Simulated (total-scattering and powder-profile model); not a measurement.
# Small-angle scattering by a nanoparticle of CsHgF₃

A sphere 2 nm across, with 221 atoms, was cut from crystalline CsHgF₃, and its scattering of neutrons was summed over all pairs of atoms. It lies in vacuum.

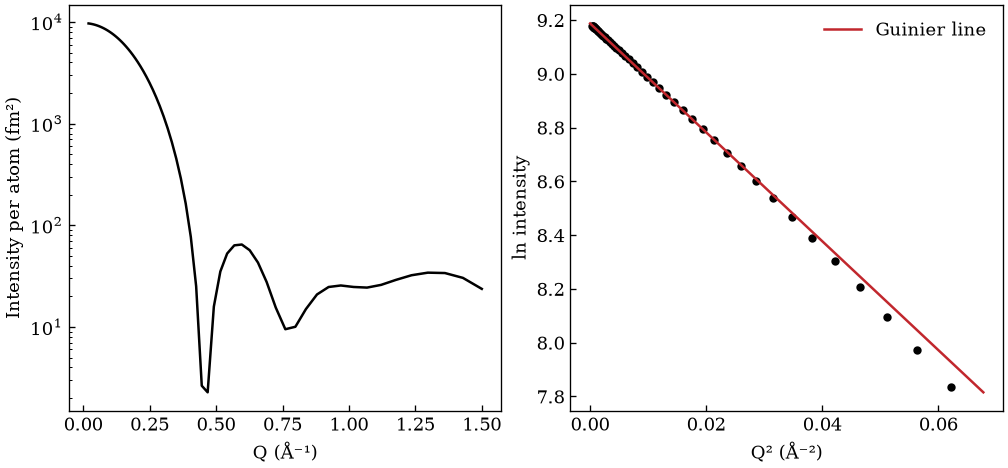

At small Q the intensity follows exp(−Q²R_g²/3). The slope of ln I against Q² is −20.3 Å², so R_g = √(3 × 20.3) = 7.8 Å; the atoms' positions give 7.7 Å. For a smooth sphere R_g = √(3/5) R, 7.7 Å for the radius of 10 Å. The first minimum, at 0.46 Å⁻¹, tells the size too: a sphere has it where QR = 4.49, so R = 9.8 Å.

Unless a measurement is named, the values are calculated.
